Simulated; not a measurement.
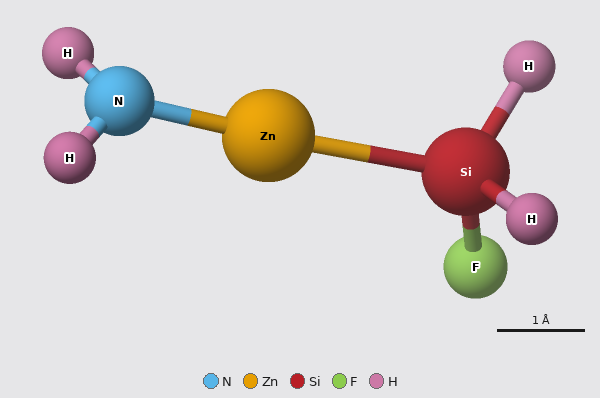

The input geometry (ball-and-stick view, seen at a tilt). Sticks mark near contacts.

ZnSiNH4F: molecular dynamics (part 1 of 2)

- system: ZnSiNH4F, SMILES [NH2][Zn][SiH2]F
- method: RKS PBE/def2-SVP

The geometry comes from this level: PBE0-D4/def2-TZVP.

### The input
```yaml
crystal:
  periodic: [false, false, false]
  atoms:
    - {symbol: N, position_ang: [-1.000890, 2.160603, -0.287559]}
    - {symbol: Zn, position_ang: [-0.242455, 0.522322, -0.071042]}
    - {symbol: Si, position_ang: [0.759027, -1.569529, 0.356408]}
    - {symbol: F, position_ang: [0.835897, -2.429531, -1.007862]}
    - {symbol: H, position_ang: [-1.992517, 2.264855, -0.439269]}
    - {symbol: H, position_ang: [-0.514507, 2.906377, -0.761337]}
    - {symbol: H, position_ang: [2.153354, -1.459934, 0.871156]}
    - {symbol: H, position_ang: [0.002080, -2.395153, 1.339505]}
basis:
  gaussian: {orbitals: def2-SVP}
hamiltonian: {xc: {name: PBE}}
md: {timestep: 0.5 fs, n_steps: 30, ensemble: nve, temperature: 1000, initial_velocities: maxwell_boltzmann, seed: 530}
```

Run as:
```bash
dft run in.yaml --threads 4 --pin off --events-out ev --progress --plain --max-ram 10444MiB
```

### The program's output
```
Functional definition: PBE
  name "PBE"
  cite "Perdew, Burke & Ernzerhof, Phys. Rev. Lett. 77, 3865 (1996) doi:10.1103/PhysRevLett.77.3865"
  parent pbe
  parameter kappa = 0.804
  parameter beta = 0.06672455060314922
  exchange = pbe_x(kappa = kappa, mu = beta*pi^2/3)
  correlation = pbe_c(beta = beta)
1106 factors; their error is unknown
mean field evaluation 1: about -60528.8461 eV, gradient 8.6e1 eV
mean field evaluation 2: about -60448.6215 eV, gradient 1.8e2 eV
mean field evaluation 4: about -60541.2510 eV, gradient 2.3e1 eV
mean field evaluation 8: about -60542.0250 eV, gradient 1.8e-1 eV
mean field evaluation 16: about -60541.9516 eV, gradient 1.9e-4 eV
mean field -60541.95162778 eV, -2224.8756855120 hartree, gradient 4.6e-5 eV, S^2 0.000000; 0 other end points of the search recorded, 0 dependent functions left out
the calculation of the forces begins
reference -60541.95167248 eV, -2224.8756871550 hartree; 32, 32 occupied and 65, 65 virtual orbitals, 1106 factors
md step     0: t =     0.00 fs  T =  1000.0 K  F+E_penalty+E_count = -60541.95162778 eV  E_kin = 0.775560 eV  conserved = -60541.17606778 eV  (27 SCF iters)
these checks for a lower state are left out or cut short: starts, cluster_reference, orbital_swaps, neighbouring_geometries, increment
1106 factors; their error is unknown
mean field -60541.95878733 eV, -2224.8759486208 hartree, gradient 2.1e-5 eV, S^2 0.000000; 0 other end points of the search recorded, 0 dependent functions left out
the calculation of the forces begins
reference -60541.95883208 eV, -2224.8759502652 hartree; 32, 32 occupied and 65, 65 virtual orbitals, 1106 factors
md step     1: t =     0.50 fs  T =  1009.3 K  F+E_penalty+E_count = -60541.95878733 eV  E_kin = 0.782739 eV  conserved = -60541.17604837 eV  (28 SCF iters)
[... from here on the SCF iterations and repeated set-up lines of each step are left out, up to the last step ...]
md step     2: t =     1.00 fs  T =   992.0 K  F+E_penalty+E_count = -60541.94515040 eV  E_kin = 0.769391 eV  conserved = -60541.17575935 eV  (29 SCF iters)
md step     3: t =     1.50 fs  T =   953.2 K  F+E_penalty+E_count = -60541.91456581 eV  E_kin = 0.739226 eV  conserved = -60541.17533956 eV  (29 SCF iters)
md step     4: t =     2.00 fs  T =   900.4 K  F+E_penalty+E_count = -60541.87322857 eV  E_kin = 0.698326 eV  conserved = -60541.17490216 eV  (29 SCF iters)
md step     5: t =     2.50 fs  T =   842.4 K  F+E_penalty+E_count = -60541.82788116 eV  E_kin = 0.653364 eV  conserved = -60541.17451765 eV  (28 SCF iters)
md step     6: t =     3.00 fs  T =   787.0 K  F+E_penalty+E_count = -60541.78461198 eV  E_kin = 0.610387 eV  conserved = -60541.17422500 eV  (29 SCF iters)
md step     7: t =     3.50 fs  T =   740.2 K  F+E_penalty+E_count = -60541.74812495 eV  E_kin = 0.574074 eV  conserved = -60541.17405086 eV  (29 SCF iters)
md step     8: t =     4.00 fs  T =   705.6 K  F+E_penalty+E_count = -60541.72126160 eV  E_kin = 0.547252 eV  conserved = -60541.17400973 eV  (29 SCF iters)
md step     9: t =     4.50 fs  T =   684.2 K  F+E_penalty+E_count = -60541.70475314 eV  E_kin = 0.530657 eV  conserved = -60541.17409604 eV  (30 SCF iters)
md step    10: t =     5.00 fs  T =   674.4 K  F+E_penalty+E_count = -60541.69732355 eV  E_kin = 0.523051 eV  conserved = -60541.17427287 eV  (29 SCF iters)
md step    11: t =     5.50 fs  T =   672.8 K  F+E_penalty+E_count = -60541.69629763 eV  E_kin = 0.521829 eV  conserved = -60541.17446815 eV  (30 SCF iters)
md step    12: t =     6.00 fs  T =   675.8 K  F+E_penalty+E_count = -60541.69873498 eV  E_kin = 0.524141 eV  conserved = -60541.17459413 eV  (30 SCF iters)
md step    13: t =     6.50 fs  T =   681.0 K  F+E_penalty+E_count = -60541.70278300 eV  E_kin = 0.528194 eV  conserved = -60541.17458855 eV  (29 SCF iters)
md step    14: t =     7.00 fs  T =   688.7 K  F+E_penalty+E_count = -60541.70856746 eV  E_kin = 0.534095 eV  conserved = -60541.17447274 eV  (30 SCF iters)
md step    15: t =     7.50 fs  T =   700.7 K  F+E_penalty+E_count = -60541.71780612 eV  E_kin = 0.543437 eV  conserved = -60541.17436958 eV  (30 SCF iters)
md step    16: t =     8.00 fs  T =   718.9 K  F+E_penalty+E_count = -60541.73195816 eV  E_kin = 0.557524 eV  conserved = -60541.17443420 eV  (30 SCF iters)
md step    17: t =     8.50 fs  T =   741.7 K  F+E_penalty+E_count = -60541.74995463 eV  E_kin = 0.575222 eV  conserved = -60541.17473224 eV  (29 SCF iters)
md step    18: t =     9.00 fs  T =   763.4 K  F+E_penalty+E_count = -60541.76725882 eV  E_kin = 0.592078 eV  conserved = -60541.17518039 eV  (28 SCF iters)
md step    19: t =     9.50 fs  T =   775.6 K  F+E_penalty+E_count = -60541.77713180 eV  E_kin = 0.601529 eV  conserved = -60541.17560322 eV  (29 SCF iters)
md step    20: t =    10.00 fs  T =   770.3 K  F+E_penalty+E_count = -60541.77328135 eV  E_kin = 0.597439 eV  conserved = -60541.17584210 eV  (29 SCF iters)
md step    21: t =    10.50 fs  T =   743.3 K  F+E_penalty+E_count = -60541.75231833 eV  E_kin = 0.576505 eV  conserved = -60541.17581382 eV  (30 SCF iters)
md step    22: t =    11.00 fs  T =   695.8 K  F+E_penalty+E_count = -60541.71510647 eV  E_kin = 0.539603 eV  conserved = -60541.17550339 eV  (30 SCF iters)
md step    23: t =    11.50 fs  T =   634.4 K  F+E_penalty+E_count = -60541.66697484 eV  E_kin = 0.492018 eV  conserved = -60541.17495682 eV  (30 SCF iters)
md step    24: t =    12.00 fs  T =   570.7 K  F+E_penalty+E_count = -60541.61689522 eV  E_kin = 0.442602 eV  conserved = -60541.17429368 eV  (30 SCF iters)
md step    25: t =    12.50 fs  T =   518.1 K  F+E_penalty+E_count = -60541.57553841 eV  E_kin = 0.401841 eV  conserved = -60541.17369767 eV  (30 SCF iters)
md step    26: t =    13.00 fs  T =   488.7 K  F+E_penalty+E_count = -60541.55239000 eV  E_kin = 0.379026 eV  conserved = -60541.17336434 eV  (30 SCF iters)
md step    27: t =    13.50 fs  T =   489.1 K  F+E_penalty+E_count = -60541.55276521 eV  E_kin = 0.379352 eV  conserved = -60541.17341296 eV  (31 SCF iters)
md step    28: t =    14.00 fs  T =   518.6 K  F+E_penalty+E_count = -60541.57599885 eV  E_kin = 0.402172 eV  conserved = -60541.17382720 eV  (31 SCF iters)
md step    29: t =    14.50 fs  T =   568.9 K  F+E_penalty+E_count = -60541.61567441 eV  E_kin = 0.441209 eV  conserved = -60541.17446553 eV  (31 SCF iters)
these checks for a lower state are left out or cut short: starts, cluster_reference, orbital_swaps, neighbouring_geometries, increment
1106 factors; their error is unknown
mean field -60541.66174801 eV, -2224.8650326270 hartree, gradient 6.3e-6 eV, S^2 0.000000; 0 other end points of the search recorded, 0 dependent functions left out
the calculation of the forces begins
reference -60541.66179086 eV, -2224.8650342018 hartree; 32, 32 occupied and 65, 65 virtual orbitals, 1106 factors
1106 factors; their error is unknown
mean field evaluation 256: about -60541.7409 eV, gradient 2.9e-1 eV
mean field -60541.66174801 eV, -2224.8650326270 hartree, gradient 7.4e-6 eV, S^2 0.000000; 1 other end points of the search recorded, 0 dependent functions left out
the calculation of the forces begins
reference -60541.66179086 eV, -2224.8650342018 hartree; 32, 32 occupied and 65, 65 virtual orbitals, 1106 factors
md step    30: t =    15.00 fs  T =   627.4 K  F+E_penalty+E_count = -60541.66174801 eV  E_kin = 0.486618 eV  conserved = -60541.17512998 eV  (28 SCF iters)
```

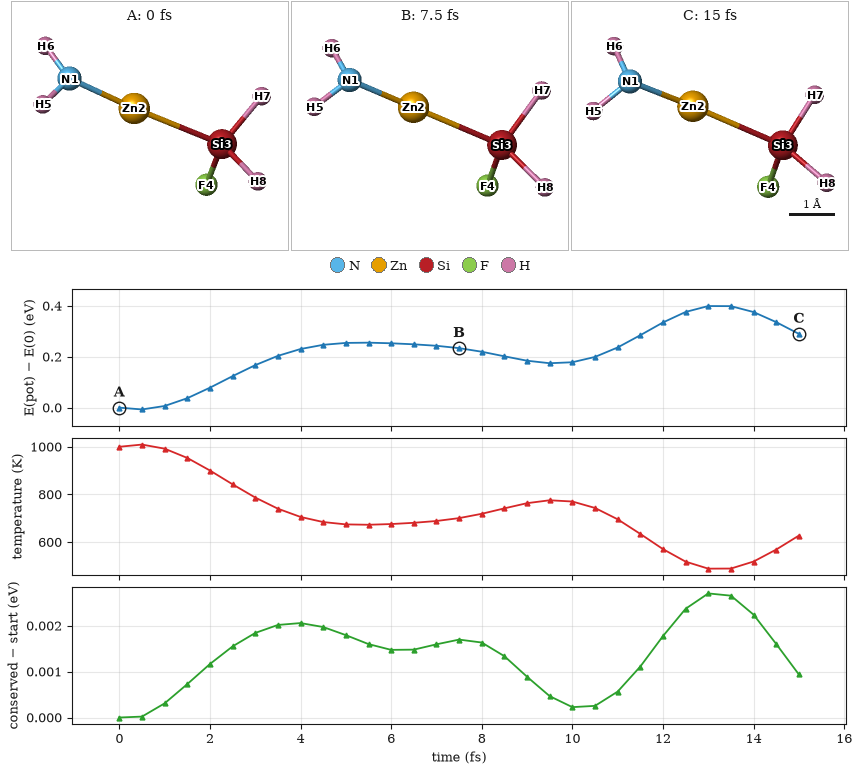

Frames of the molecular dynamics (ball-and-stick, seen at a tilt) above the curves, on which the letters mark them. The trajectory kept here has 31 frames over 15 fs. The temperature starts at 1000 K, ranges from 489 to 1009 K and averages 645 K over the second half. The potential energy ends 0.290 eV above its first value. The conserved quantity stays within 0.0027 eV. After an unweighted best fit of the last frame on the first, the root-mean-square displacement is 0.22 Å, and H5 has moved furthest (0.38 Å).

```
Total energy: -60541.66179086 eV, -2224.8650342018 hartree
Atom 0 at    -1.177721     2.173253    -0.135596 Å, force     0.433817     0.127289    -1.595623 eV/Å
Atom 1 at    -0.190918     0.556197    -0.114234 Å, force    -0.877932    -0.175769     0.361120 eV/Å
Atom 2 at     0.718267    -1.593881     0.396653 Å, force    -0.685321    -0.414662    -1.687316 eV/Å
Atom 3 at     0.836962    -2.503396    -1.011459 Å, force    -0.038522     0.463007     0.338805 eV/Å
Atom 4 at    -1.912048     2.152773    -0.913106 Å, force     0.714388    -0.161410     0.934491 eV/Å
Atom 5 at    -0.455139     2.794352    -0.598219 Å, force    -0.598253    -0.019431     0.491969 eV/Å
Atom 6 at     2.059965    -1.330218     0.823037 Å, force     1.514422     0.199904     0.564094 eV/Å
Atom 7 at     0.185683    -2.603020     1.334631 Å, force    -0.462599    -0.018929     0.592461 eV/Å
Dipole moment:     0.037567     0.311242    -0.085213 e Å
```

### Trajectory as extended XYZ (Å, eV, eV/Å), 25 of the 31 frames kept, from step=0 to step=30
```
8
Properties=species:S:1:pos:R:3:forces:R:3 step=0 time_fs=0.0 energy=-60541.95163 temperature=1000.0
N    -1.0009    2.1606   -0.2876    0.3252  -0.5100   0.4749
Zn   -0.2425    0.5223   -0.0710    0.0442  -0.0886   0.0301
Si    0.7590   -1.5695    0.3564   -0.2343   0.8543   0.6256
F     0.8359   -2.4295   -1.0079    0.0677  -0.7169  -1.1197
H    -1.9925    2.2649   -0.4393   -0.6774   0.0793  -0.1264
H    -0.5145    2.9064   -0.7613    0.3184   0.5118  -0.3433
H     2.1534   -1.4599    0.8712    0.3221   0.0408   0.1764
H     0.0021   -2.3952    1.3395   -0.1659  -0.1707   0.2824
8
Properties=species:S:1:pos:R:3:forces:R:3 step=1 time_fs=0.5 energy=-60541.95879 temperature=1009.3
N    -1.0080    2.1602   -0.2817    0.7152  -0.0740   0.2216
Zn   -0.2405    0.5235   -0.0726   -0.0084  -0.0981   0.0429
Si    0.7565   -1.5705    0.3567    0.2113   0.8380   0.8005
F     0.8358   -2.4314   -1.0063    0.0751  -0.7047  -1.1475
H    -1.9947    2.2676   -0.4566   -0.7080   0.0781  -0.1607
H    -0.5012    2.9062   -0.7636   -0.0044   0.0749  -0.0589
H     2.1801   -1.4531    0.8753   -0.1340   0.0039   0.0215
H     0.0089   -2.4154    1.3337   -0.1468  -0.1181   0.2807
8
Properties=species:S:1:pos:R:3:forces:R:3 step=2 time_fs=1.0 energy=-60541.94515 temperature=992.0
N    -1.0150    2.1598   -0.2759    0.9866   0.3357  -0.0312
Zn   -0.2385    0.5247   -0.0741   -0.0600  -0.1078   0.0539
Si    0.7540   -1.5714    0.3572    0.5896   0.8032   0.9544
F     0.8357   -2.4333   -1.0049    0.0820  -0.6870  -1.1666
H    -1.9987    2.2705   -0.4744   -0.6265   0.0638  -0.1760
H    -0.4879    2.9062   -0.7660   -0.3213  -0.3218   0.2072
H     2.2066   -1.4463    0.8795   -0.5303  -0.0310  -0.1090
H     0.0155   -2.4360    1.3286   -0.1201  -0.0550   0.2674
8
Properties=species:S:1:pos:R:3:forces:R:3 step=4 time_fs=2.0 energy=-60541.87323 temperature=900.4
N    -1.0284    2.1591   -0.2642    1.1243   0.9504  -0.4725
Zn   -0.2346    0.5271   -0.0771   -0.1614  -0.1264   0.0720
Si    0.7491   -1.5730    0.3582    1.1430   0.6810   1.1909
F     0.8356   -2.4374   -1.0025    0.0930  -0.6361  -1.1794
H    -2.0106    2.2766   -0.5112   -0.1911  -0.0064  -0.1265
H    -0.4644    2.9031   -0.7687   -0.8233  -0.8687   0.5974
H     2.2550   -1.4329    0.8869   -1.1318  -0.0906  -0.2970
H     0.0277   -2.4774    1.3202   -0.0527   0.0967   0.2150
8
Properties=species:S:1:pos:R:3:forces:R:3 step=5 time_fs=2.5 energy=-60541.82788 temperature=842.4
N    -1.0348    2.1591   -0.2585    1.0259   1.1305  -0.6442
Zn   -0.2327    0.5283   -0.0786   -0.2119  -0.1344   0.0801
Si    0.7468   -1.5737    0.3589    1.3307   0.5976   1.2729
F     0.8355   -2.4396   -1.0016    0.0968  -0.6034  -1.1734
H    -2.0175    2.2797   -0.5300    0.0986  -0.0573  -0.0629
H    -0.4552    2.8987   -0.7681   -0.9789  -0.9992   0.7052
H     2.2754   -1.4265    0.8896   -1.3446  -0.1144  -0.3587
H     0.0336   -2.4978    1.3168   -0.0166   0.1807   0.1811
8
Properties=species:S:1:pos:R:3:forces:R:3 step=6 time_fs=3.0 energy=-60541.78461 temperature=787.0
N    -1.0411    2.1592   -0.2529    0.8568   1.2218  -0.7747
Zn   -0.2308    0.5295   -0.0801   -0.2626  -0.1413   0.0884
Si    0.7446   -1.5743    0.3597    1.4706   0.5035   1.3313
F     0.8355   -2.4418   -1.0007    0.0993  -0.5664  -1.1596
H    -2.0242    2.2827   -0.5491    0.3877  -0.1133   0.0182
H    -0.4485    2.8919   -0.7659   -1.0630  -1.0364   0.7537
H     2.2926   -1.4204    0.8914   -1.5071  -0.1344  -0.4028
H     0.0394   -2.5178    1.3138    0.0183   0.2666   0.1455
```

The run behind this (8 atoms in its input) took 26 s on 4 threads of Arm Neoverse V2. The host was shared, so the time is rough. The program was a development build.
